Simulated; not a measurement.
# Atoms in Ca₄IrO₆

Ca₄IrO₆ in the trigonal space group R3̄c; a = 9.200 Å and c = 11.068 Å. This is the relaxed structure, by PBEsol with D4 dispersion.

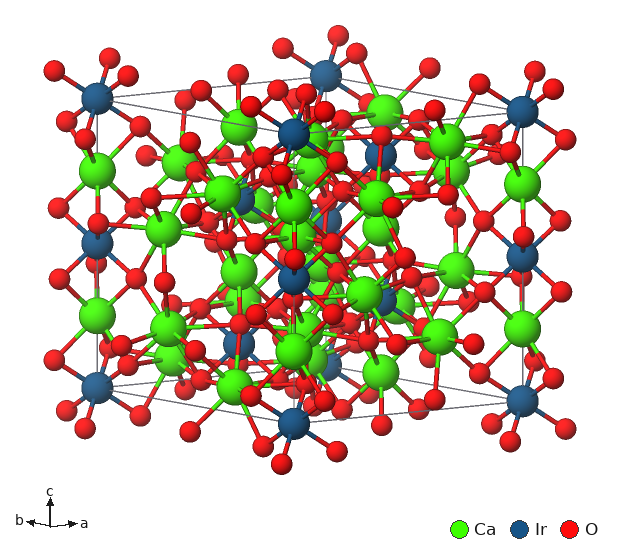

Thin lines mark the conventional cell. Atoms beyond the cell are drawn where they complete the neighbours of those inside.

Of the 24 Ca atoms in the cell, 18 have eight O neighbours, six at 2.36–2.46 Å and two at 2.68 Å. The other 6 have six O neighbours, 2.30 Å away. Around each Ir lie six O, at the corners of a regular octahedron, 2.01 Å away. No two IrO₆ octahedra have an atom in common. Each O is bound to five Ca and one Ir. Taken together, the bonds run through the whole crystal in three dimensions.

The conventional cell holds 6 formula units in 811.3 Å³, which makes a density of 5.51 g/cm³. The relaxed cell's volume is 2.4 % smaller than the measured one.

Cost of the run (cell relaxation, PBEsol-D4, Ca4IrO6, 22 atoms, k-mesh 4×4×4, cutoff 420 eV): 51 s of wall time on 4 threads of Arm Neoverse V2, shared host.
